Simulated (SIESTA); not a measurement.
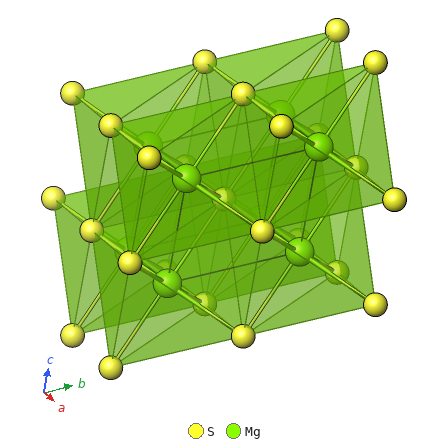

System: MgS, space group Fm-3m (No. 225). The picture shows the cell.

Structure:
```xyz
2
Lattice="0.0001 2.6149 2.6149 2.6149 0.0001 2.6149 2.6149 2.6149 0.0001" Properties=species:S:1:pos:R:3 pbc="T T T"
S     2.6150    2.6150    2.6150
Mg    0.0000    0.0000    0.0000
```

Method: DFT in numerical atomic orbitals with pseudopotentials, no spin polarisation; elastic constants in Voigt order on the axes of the given cell (SIESTA 5.4.2). Level: PBEsol.

k mesh 7×7×7; occupations Fermi–Dirac; smearing width 0.05 eV; potentials PseudoDojo 0.4 standard, converted to PSML, two zetas on semicore shells; program settings basis DZP, mesh cutoff 800 Ry.

What does the calculation give for the Young's modulus as a surface whose radius and colour give its value in each direction?

Over all directions E runs from 126 to 155 GPa, a ratio of 1.23. E is 155 GPa along x, y and z alike, and 126 GPa along the body diagonal x + y + z. The Hill averages are K = 76 GPa and G = 57 GPa; K/G = 1.34.

Stiffness matrix C (GPa), Voigt order:
|  | xx | yy | zz | yz | xz | xy |
| --- | --- | --- | --- | --- | --- | --- |
| xx | 165.1 | 31.7 | 31.7 | 0.0 | 0.0 | 0.0 |
| yy | 31.7 | 165.1 | 31.7 | 0.0 | 0.0 | 0.0 |
| zz | 31.7 | 31.7 | 165.1 | 0.0 | 0.0 | 0.0 |
| yz | 0.0 | 0.0 | 0.0 | 51.4 | 0.0 | 0.0 |
| xz | 0.0 | 0.0 | 0.0 | 0.0 | 51.4 | 0.0 |
| xy | 0.0 | 0.0 | 0.0 | 0.0 | 0.0 | 51.4 |

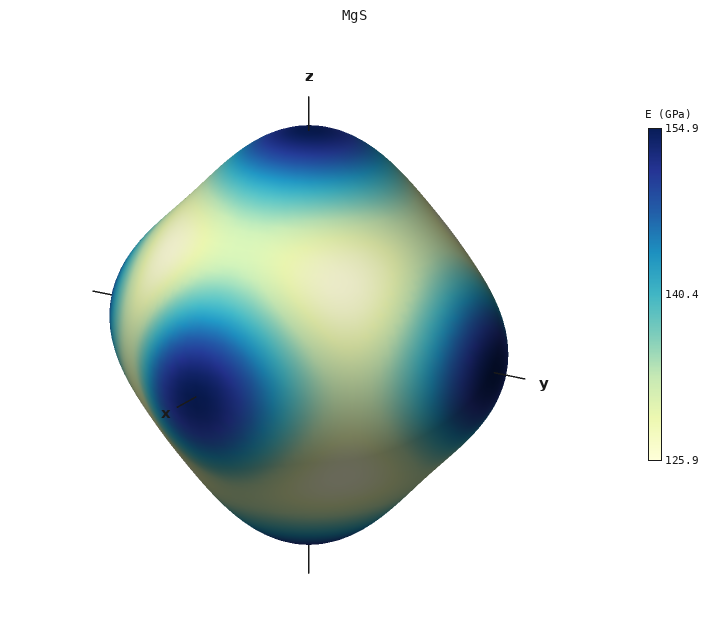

Caveats: mulliken charges of long orbitals.

The PBEsol elastic-constant run behind this (2 atoms in its input) needed 3.1 min of wall time on one thread of Intel Xeon 6975P-C (Granite Rapids). The host was shared, so the time is rough.
